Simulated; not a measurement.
# H_F in MgF₂: formation energy and charge states

H on an F site (H_F) in MgF₂ (P4₂/mnm), in a supercell of 72 atoms, by r²SCAN, at geometries from PBEsol. Formation energies are given with chemical potentials of the pure elements. For F that is the F-rich limit. Other conditions shift all charge states alike, by an amount that depends on the compounds of H too. Each straight piece belongs to one charge state, whose charge is the slope; dots mark the transition levels.

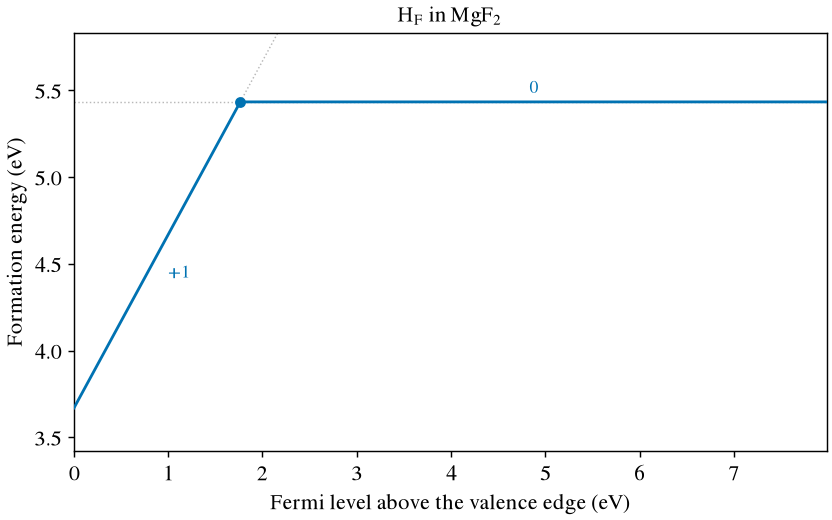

From the valence edge to the conduction edge the lowest charge state goes +1 → 0. The transition level is ε(+1/0) = 1.76 eV, counted from the valence edge.

Charge states from +1 to −1 were run. In charge state −1 carriers would sit in a band of the host, so it is left out. Charged states carry corrections for the periodic images and the potential's zero, of up to 0.32 eV. The gap is 7.98 eV in r²SCAN, as a rule still less than the measured one. H is taken from the pure element. If one of its compounds is more stable under these conditions, the defect costs more, by the same amount in every charge state.

Values given without a source come from calculations.

Measured cost of this study's runs, whether or not they are used above, all on 4 threads of Arm Neoverse N1, shared host:

| run | level | formula | atoms | charge | k-mesh | cutoff | wall time |
| --- | --- | --- | --- | --- | --- | --- | --- |
| SCF and fields at the nuclei | r2SCAN, spin-polarised | Mg24HF47 | 72 | -1 | 1×1×1 | 500 eV | 3.6 min |
| SCF | r2SCAN | Mg24HF47 | 72 | 0 | 1×1×1 | 500 eV | 73 s |
| SCF and fields at the nuclei | r2SCAN, spin-polarised | Mg24HF47 | 72 | +1 | 1×1×1 | 500 eV | 3.5 min |
| SCF and bands | r2SCAN | MgF2 | 6 | 0 | 2×2×3 | 500 eV | 10 s |
| place-levels (post-processing) | r2SCAN | Mg24HF47 | 72 | 0 | – | – | 0.32 s |

Each time is that of one step. Some steps read the files of earlier runs, which need not all be listed here.
